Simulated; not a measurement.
# MgO (Periclase, Fm-3m): free strain along [-110] against strain, fitted and tested on a withheld row

The database entry behind the starting cell differs from later determinations by our own check (about 0.1 % long), so it need not match the best structure at ambient conditions.

System: MgO (Periclase, Fm-3m), 1 O and 1 Mg in the cell. From the study “MgO (Periclase, Fm-3m) under uniaxial strain along [110]”.

Method: DFT LDA, scalar-relativistic, plane waves, PAW; PAW set soft_1. Settings shared by all rows: cutoff 420 eV. The PAW files were made for PBE; the program adapts parts of them to the functional of the run, but their partial waves stay those of PBE, an approximation that was not tested in this session. Only the zone centre was solved, so an instability at another wavevector cannot show here.

Stress is positive in compression; energies are extrapolated to zero smearing, and E0 is that at rest; the edges not held and the atoms are relaxed in each cell.

Results; the value marked ? is withheld:

```csv
strain (%),free strain along [-110] (%)
-4,0.4754
-3,?
-2,0.2034
-1,0.0924
0,0.0000
1,-0.0805
2,-0.1436
3,-0.1914
4,-0.2249
```

Fit the rows given and predict the free strain along [-110] at strain = -3 %.

**Law.** A free edge answers a strain in proportion at first, so a cubic holds the ratio and its change. In symbols, y = c0 + c1 x + c2 x² + c3 x³, both in %, with free strain along [-110] in %.

**Fit.** Least squares on 8 rows gives c0 = -0.001437, c1 = -0.086452, c2 = 0.0079114 and c3 = -6.7863e-5.

| strain (%) | computed | fit | computed − fit |
| --- | --- | --- | --- |
| -4 | 0.4754 | 0.47530 | 0.00010 |
| -2 | 0.2034 | 0.20366 | -0.00026 |
| -1 | 0.0924 | 0.09299 | -0.00059 |
| 0 | 0.0000 | -0.00144 | 0.00144 |
| 1 | -0.0805 | -0.08005 | -0.00045 |
| 2 | -0.1436 | -0.14324 | -0.00036 |
| 3 | -0.1914 | -0.19142 | 0.00002 |
| 4 | -0.2249 | -0.22501 | 0.00011 |

At zero strain the ratio is −c1 = 0.0865, the Poisson ratio for this pair of directions.

**Prediction.** At strain = -3 % the law predicts 0.33095 %. The computed value is 0.3310 %, within one unit of its last digit of the prediction. The row lies between fitted rows, so this is an interpolation. The miss is of the size of the rounding of the printed values.

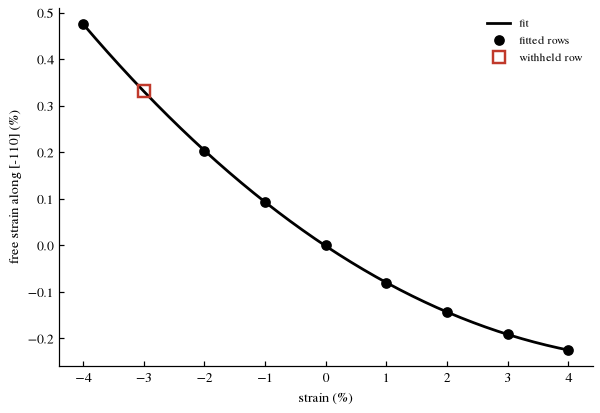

The rows, the fitted law and the withheld row.

Measured cost of this study's runs, whether or not they are used above (LDA, MgO, 2 atoms, cutoff 420 eV), all on 4 threads of Arm Neoverse V2, shared host:

| run | k-mesh | runs | wall time |
| --- | --- | --- | --- |
| cell relaxation | 10×10×10 | 1 | 1.9 s |
| cell relaxation | 12×12×12 | 9 | 0.71 to 6.1 s each |
| DFPT phonons | 12×12×12 | 9 | 3.5 to 8.4 s each |

[Logs are printed without paths, hosts, clocks, repeated set-up lines and the standing remarks that a program may print on its own settings, such as how far it seeks lower states.]

[Hosts, paths, dates, database ids (printed as entryN), source tags and the programs' standing remarks are cut or masked in the printed files.]
